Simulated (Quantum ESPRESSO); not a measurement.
# BeS: infrared and Raman lines

BeS (space group F4̄3m, No. 216); a = 4.796 Å. Zone-centre modes computed with LDA in Quantum ESPRESSO (a plane-wave cutoff of 1197 eV and 8 × 8 × 8 k-points), at the computed lattice constants. Each line is drawn with a width of 12 cm⁻¹, chosen for the plot; the lines are those of transverse modes, and the longitudinal ones of polar modes lie higher.

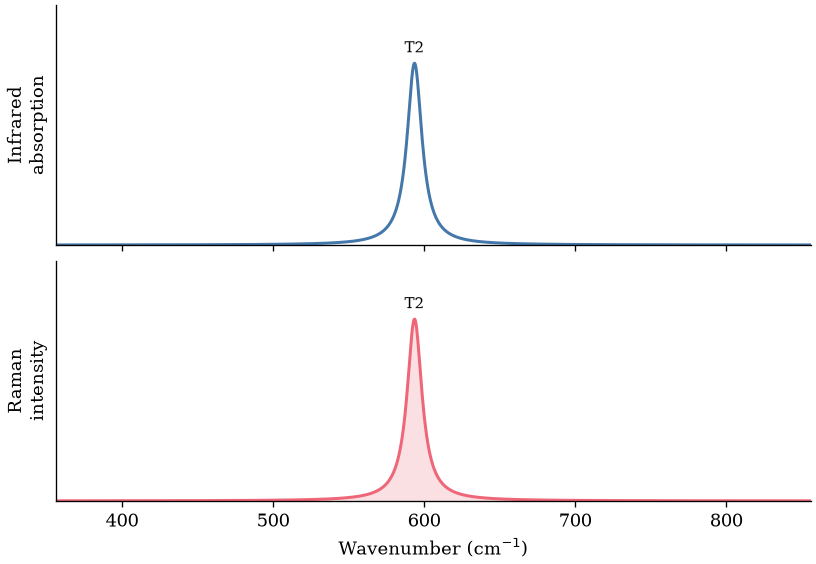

With two atoms in the primitive cell there are 3 optical modes. The two transverse ones lie at 593.6 cm⁻¹; the longitudinal one is lifted by its electric field. The crystal lacks a centre of inversion, which lets a mode appear in both spectra: 594 cm⁻¹.

Measured cost of this study's runs, whether or not they are used above (LDA, BeS, 2 atoms, k-mesh 8×8×8, cutoff 88 Ry), on shared hosts:

| program | run | hardware | wall time |
| --- | --- | --- | --- |
| Quantum ESPRESSO's pw.x | SCF | 2 MPI ranks of Intel Xeon Platinum 8375C at 2.90GHz (Ice Lake) | 6.5 s |
| Quantum ESPRESSO's ph.x | phonons by linear response | 2 MPI ranks of Intel Xeon Platinum 8375C at 2.90GHz (Ice Lake) | 4.2 min |
| Quantum ESPRESSO's dynmat.x | zone-centre modes, IR and Raman | 1 thread of Intel Xeon Platinum 8375C at 2.90GHz (Ice Lake) | 0.61 s |

Each time is that of one step. Some steps read the files of earlier runs, which need not all be listed here.

[This study's Quantum ESPRESSO runs used a patched development version (8.0dev).]
